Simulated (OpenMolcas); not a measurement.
## Multiconfigurational calculation, with input and output: Ne⁴⁺

Ne⁴⁺. Computed at this level: state-averaged XMS-CASPT2, IPEA shift 0.5, closed shells 1s 2s correlated, active space 2 electrons in the shell 2p, basis ANO-L-VQZP, non-relativistic scalar Hamiltonian, spin-orbit coupling by RASSI with atomic mean-field integrals (OpenMolcas).

## The input
```
&GATEWAY
Coord
1

Ne 0.0 0.0 0.0
Basis=ANO-L-VQZP
Group=XYZ
NoMove
AngMom=0.0 0.0 0.0
AMFI
&SEWARD
&RASSCF
FileOrb=start.orb
Symmetry=1
Spin=3
nActEl=2 0 0
Inactive=2 0
Ras2=0 3
CIRoot=3 3 1
SDav=3
CIMx=300
Iter=120 100
PrWF=0.3
OrbListing=Nothing
MaxOrb=0
Atom
>>> COPY $Project.JobIph JOB001
&RASSCF
FileOrb=start.orb
Symmetry=1
Spin=1
nActEl=2 0 0
Inactive=2 0
Ras2=0 3
CIRoot=6 6 1
SDav=6
CIMx=300
Iter=120 100
PrWF=0.3
OrbListing=Nothing
MaxOrb=0
Atom
CIOnly
>>> COPY $Project.JobIph JOB002
&RASSI
NrOfJobIphs=2 3 6
1 2 3
1 2 3 4 5 6
IphNames
JOB001
JOB002
EJob
SpinOrbit
DIPRint=1.0
SOCoupling=1000.0
Subsets=2
MEES
Property=10
'ANGMOM' 1 'ANGMOM' 2 'ANGMOM' 3 'MLTPL  1' 1 'MLTPL  1' 2 'MLTPL  1' 3
'AMFI' 1 'AMFI' 2 'AMFI' 3 'MLTPL  2' 6
SOProperty=3
'ANGMOM' 1 'ANGMOM' 2 'ANGMOM' 3
>>> COPY JOB001 $Project.JobIph
&CASPT2
XMultistate=3 1 2 3
Frozen=0 0
IPEA=0.5
MaxIter=60
WThr=0.0 0.3 0.05
PrWF=0.5
NoMix
>>> COPY JOB002 $Project.JobIph
&CASPT2
XMultistate=6 1 2 3 4 5 6
Frozen=0 0
IPEA=0.5
MaxIter=60
WThr=0.0 0.3 0.05
PrWF=0.5
NoMix
```

The file start.orb holds starting orbitals from an earlier step. A driver script formed the levels outside the program, from RASSI's spin-orbit matrix and the CASPT2 energies (for multi-state variants, the effective Hamiltonian), averaged over the components of each term or state. The log and the time are those of the CASPT2 step.

Run as:
```bash
OMP_NUM_THREADS=1 MOLCAS_MEM=2252 MOLCAS_PROJECT=a pymolcas a.inp > a.log  # once for each step of the input, in one work folder
```

## The program's output (extracts)
```
--- CASPT2 ---
Orbital specifications:
      -----------------------

      Symmetry species                           1   2
                                                ag  au
      Frozen orbitals                            0   0
      Inactive orbitals                          2   0
      Active orbitals                            0   3
      Secondary orbitals                        18  23
      Deleted orbitals                           0   0
      Number of basis functions                 20  26
Type of calculation                        XMS-CASPT2
      Fock operator                              state-average
      IPEA shift                                 0.50
      Real shift                                 0.00
      Imaginary shift                            0.00
      The input orbitals will be transformed to quasi-canonical
      The input states will be rotated to diagonalize the Fock operator
Reference energy:        -120.5419213038
      E2 (Non-variational):      -0.1192646691
      E2 (Variational):          -0.1192646687
      Total energy:            -120.6611859725
      Residual norm:              0.0000000528
      Reference weight:           0.98505
      Contributions to the CASPT2 correlation energy
      Active & Virtual Only:         -0.0089110136
      One Inactive Excited:          -0.0680834459
      Two Inactive Excited:          -0.0422702096
Reference energy:        -120.5419213038
      E2 (Non-variational):      -0.1192646691
      E2 (Variational):          -0.1192646687
      Total energy:            -120.6611859725
      Residual norm:              0.0000000528
      Reference weight:           0.98505
      Contributions to the CASPT2 correlation energy
      Active & Virtual Only:         -0.0089110136
      One Inactive Excited:          -0.0680834459
      Two Inactive Excited:          -0.0422702096
::    XMS-CASPT2 Root  1     Total energy:   -120.66118597
::    XMS-CASPT2 Root  2     Total energy:   -120.66118597
::    XMS-CASPT2 Root  3     Total energy:   -120.66118597
--- CASPT2 ---
Orbital specifications:
      -----------------------

      Symmetry species                           1   2
                                                ag  au
      Frozen orbitals                            0   0
      Inactive orbitals                          2   0
      Active orbitals                            0   3
      Secondary orbitals                        18  23
      Deleted orbitals                           0   0
      Number of basis functions                 20  26
Type of calculation                        XMS-CASPT2
      Fock operator                              state-average
      IPEA shift                                 0.50
      Real shift                                 0.00
      Imaginary shift                            0.00
      The input orbitals will be transformed to quasi-canonical
      The input states will be rotated to diagonalize the Fock operator
Reference energy:        -120.3946014972
      E2 (Non-variational):      -0.1304518244
      E2 (Variational):          -0.1304518226
      Total energy:            -120.5250533198
      Residual norm:              0.0000002080
      Reference weight:           0.98422
      Contributions to the CASPT2 correlation energy
      Active & Virtual Only:         -0.0194239064
      One Inactive Excited:          -0.0696533087
      Two Inactive Excited:          -0.0413746093
Reference energy:        -120.3946014972
      E2 (Non-variational):      -0.1313043475
      E2 (Variational):          -0.1313043467
      Total energy:            -120.5259058439
      Residual norm:              0.0000000821
      Reference weight:           0.98378
      Contributions to the CASPT2 correlation energy
      Active & Virtual Only:         -0.0194237813
      One Inactive Excited:          -0.0697397109
      Two Inactive Excited:          -0.0421408554
::    XMS-CASPT2 Root  1     Total energy:   -120.52623157
::    XMS-CASPT2 Root  2     Total energy:   -120.52607113
::    XMS-CASPT2 Root  3     Total energy:   -120.52510392
::    XMS-CASPT2 Root  4     Total energy:   -120.52505003
::    XMS-CASPT2 Root  5     Total energy:   -120.52424129
::    XMS-CASPT2 Root  6     Total energy:   -120.34936879
```

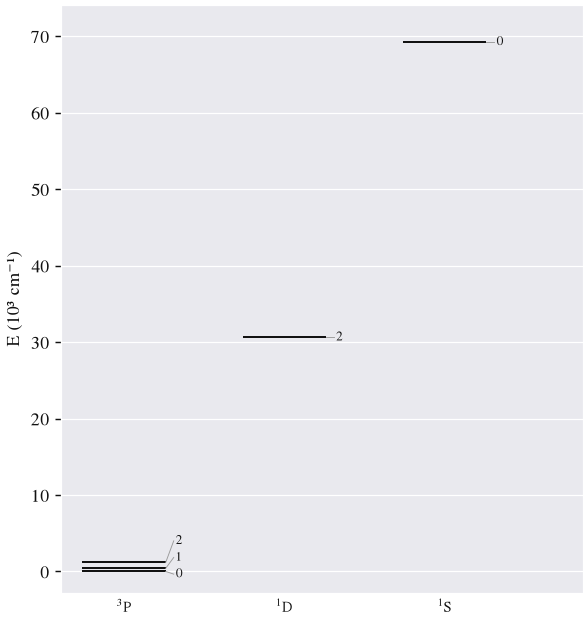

**Figure 1.** Level diagram of Ne⁴⁺. The lowest level is 2p² ³P₀. The first excited level, 2p² ³P₁, lies at 408 cm⁻¹. The ground term spreads over 1,180 cm⁻¹ in the order J = 0, 1, 2, a normal multiplet. All levels drawn have even parity, so no electric dipole line joins them. The leading LS term holds 100 % of a level on average. Spin-orbit coupling puts the ground level 798 cm⁻¹ below the lowest spin-free term.

```tsv
Configuration	Level	E (cm⁻¹)	LS purity (%)
2p²	³P₀	0	100
2p²	³P₁	408	100
2p²	³P₂	1,178	100
2p²	¹D₂	30,620	100
2p²	¹S₀	69,250	100
```

## Results in brief

- outcome: converged; degenerate states are split by up to 437 cm⁻¹
- lowest level: 2p² ³P₀
- first excited level: 2p² ³P₁, 408 cm⁻¹ (measured: 412)
- energy of the lowest spin-free term: −120.66119 hartree
- energy of the lowest spin-orbit level: −120.66482 hartree
- CASPT2 correlation energy: −0.1193 hartree
- largest spread among components of a term: 437.2 cm⁻¹
- lowest reference weight: 0.976
- hardware: 1 thread of Arm Neoverse N1, 24 GiB of memory available, shared host
- wall time: 1.2 s

## Notes

The components of ¹D, which symmetry makes degenerate, are split by 437 cm⁻¹ in CASPT2. This is an artefact; the levels of such states rest on averages and are uncertain by about as much. Caveats: closed s shell leaves the highest p terms too high; only configurations of the active space are included.
